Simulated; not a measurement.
Run report: CH3NOSi, single-point calculation

System: CH3NOSi (Si(NCO)H3).
Method: RKS RPBE-d4/def2-TZVP.

Some settings of this run were made unusual or wrong on purpose. The geometry was changed on purpose from one at this level: r2SCAN-D4/def2-TZVP.

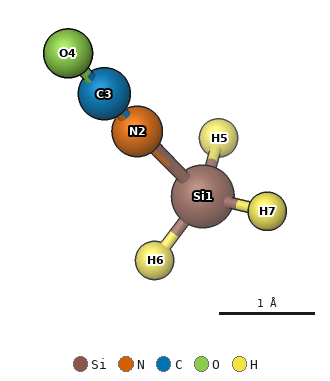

**Figure 1.** The input geometry (ball-and-stick view, seen at a tilt; atoms are numbered from 1 in the order of the input).

Outcome:

- outcome: converged
- total energy: −12364.9080 eV
- mean-field energy: −12364.3107 eV
- dispersion energy: −0.5973 eV
- SCF solution under orbital rotations: stable
- hardware: 4 threads of Arm Neoverse V1, 23 GiB of memory available, shared host
- wall time: 0.9 s (CPU time 3.1 s)
- peak memory: 0.15 GiB

What went wrong:

The input was spoiled on purpose: squeeze. The program still converged; that alone doesn't make its numbers results for the intended system.

Input:
```yaml
crystal:
  periodic: [false, false, false]
  atoms:
    - {symbol: Si, position_ang: [-0.002800, 0.000276, -0.722089]}
    - {symbol: N, position_ang: [-0.011308, 0.024492, 0.470768]}
    - {symbol: C, position_ang: [0.002215, 0.003492, 1.119551]}
    - {symbol: O, position_ang: [0.013777, -0.011330, 1.821209]}
    - {symbol: H, position_ang: [0.979109, -0.003951, -0.903458]}
    - {symbol: H, position_ang: [-0.421273, 0.721632, -0.924120]}
    - {symbol: H, position_ang: [-0.419901, -0.732726, -0.897758]}
basis:
  gaussian: {orbitals: def2-TZVP}
hamiltonian: {xc: {name: RPBE}, dispersion: d4}
scf: {omitted_lower_state_checks: [starts]}
```

Command:
```bash
dft run in.yaml --threads 4 --pin off --events-out ev --progress --plain --max-ram 3916MiB
```

The program's output:
```
Functional definition: RPBE
  name "RPBE"
  cite "Hammer, Hansen & Nørskov, Phys. Rev. B 59, 7413 (1999) doi:10.1103/PhysRevB.59.7413"
  cite "Perdew, Burke & Ernzerhof, Phys. Rev. Lett. 77, 3865 (1996) doi:10.1103/PhysRevLett.77.3865"
  parameter kappa = 0.804
  parameter beta = 0.06672455060314922
  exchange = rpbe_x(kappa = kappa, mu = beta*pi^2/3)
  correlation = pbe_c(beta = beta)
these checks for a lower state are left out or cut short: starts
870 factors; their error is unknown
mean field evaluation 1: about -12322.0573 eV, gradient 1.8e2 eV
mean field evaluation 2: about -12001.0717 eV, gradient 3.4e2 eV
mean field evaluation 4: about -12363.2347 eV, gradient 2.2e1 eV
mean field evaluation 8: about -12364.3241 eV, gradient 1.3e-1 eV
mean field evaluation 16: about -12364.3107 eV, gradient 7.2e-5 eV
mean field -12364.31067308 eV, -454.3800364050 hartree, gradient 7.2e-5 eV, S^2 0.000000; 0 other end points of the search recorded, 0 dependent functions left out
reference -12364.31070947 eV, -454.3800377422 hartree; 19, 19 occupied and 129, 129 virtual orbitals, 870 factors
Total energy: -12364.90796178 eV, -454.4019863597 hartree
Checks for a lower state left out: starts
```
